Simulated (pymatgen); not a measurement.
# CrPb₂O₅: X-ray and neutron lines compared

CrPb₂O₅, monoclinic, space group C2/m (No. 12), a = 14.001 Å, b = 5.675 Å, c = 7.137 Å and β = 115.2°. Both patterns were computed from this one structure by kinematic theory, for X-rays of 0.2066 Å and neutrons of 2.0775 Å (nuclear scattering alone). The axis d doesn’t depend on the wavelength, so lines of the same planes stand at the same place.

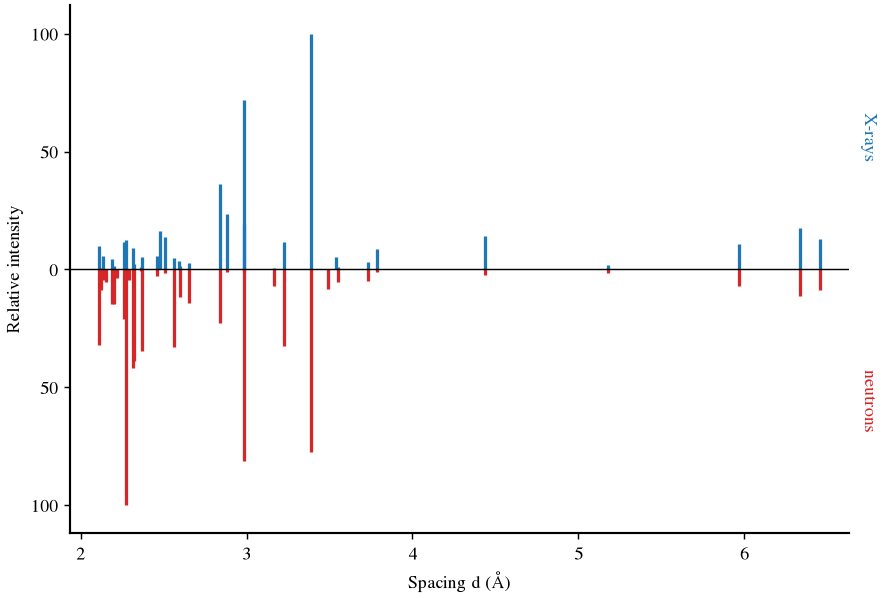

In the range that both cover, (310) (d = 3.388 Å) is the strongest line with X-rays and (221) (d = 2.271 Å) with neutrons. (221) goes from 12 % with X-rays to 100 % with neutrons. X-rays scatter from electrons, so Pb with 82 of them outweighs O with 8, and the atoms' scattering falls off towards small d. Neutrons scatter from nuclei, without such a fall-off, and with scattering lengths that have nothing to do with the number of electrons: 9.4 fm for Pb, 3.6 fm for Cr and 5.8 fm for O. The X-ray pattern was computed with B factors of 1.0 to 2.5 Å², the neutron pattern with the atoms at rest. Both patterns are scaled to their strongest line in the range shown; lines under about 0.5 % are missing.

Measured cost of the runs behind these results (pymatgen, CrPb2O5), all on 1 thread of Arm Neoverse V1, shared host:

| run | wall time |
| --- | --- |
| X-ray powder pattern | 1.5 s |
| neutron powder pattern | 1.5 s |
